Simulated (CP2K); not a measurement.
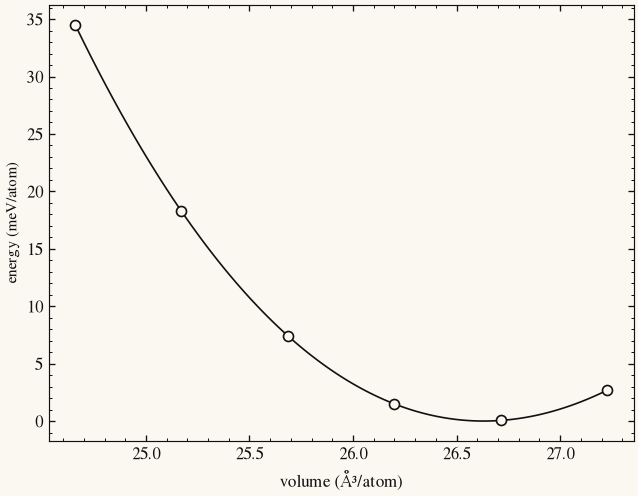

Plotted: energy against volume for CmAs, space group Fm-3m (No. 225).

Starting cell:
```xyz
2
Lattice="4.1726 0.0000 0.0000 2.0863 3.6136 0.0000 2.0863 1.2045 3.4069" Properties=species:S:1:pos:R:3 pbc="T T T"
Cm    4.1726    2.4091    1.7035
As    0.0000    0.0000    0.0000
```

How it was computed, with CP2K 2026.2: DFT in Gaussian orbitals with a plane-wave density, collinear spins; energies at scaled volumes of the given cell, shape and fractions fixed, counted from the fit's minimum, third-order Birch-Murnaghan fit. Level: PBE, collinear spin.

```csv
setting,value
k mesh,8×8×8
occupations,Fermi–Dirac
smearing width,0.05 eV
potentials,GTH PBE with UZH DZVP basis
density cutoff,6123 eV
program settings,"ngrids 4, basis sets Cm DZVP-MOLOPT-SR-GTH-q18, basis sets As DZVP-MOLOPT-PBE-GTH-q5, cutoff ry 450 Ry, rel cutoff ry 60 Ry"
```

From this curve and the settings, what does the calculation give for the pressure at the same points?

The pressure falls from 5.98 GPa at volume 24.66 Å³/atom to −1.41 GPa at 27.23 Å³/atom, and changes sign near 26.64 Å³/atom.

| volume (Å³/atom) | pressure (GPa) |
| --- | --- |
| 24.66 | 5.98 |
| 25.17 | 4.20 |
| 25.69 | 2.59 |
| 26.20 | 1.13 |
| 26.71 | −0.20 |
| 27.23 | −1.41 |

Caveats: may lie on a higher state; spin-orbit coupling left out, heavy elements.

Time and hardware: the PBE equation of state behind this (2 atoms in its input) took 18 min of wall time on 4 threads of Arm Neoverse V2. The host was shared with other jobs, which can slow a run.
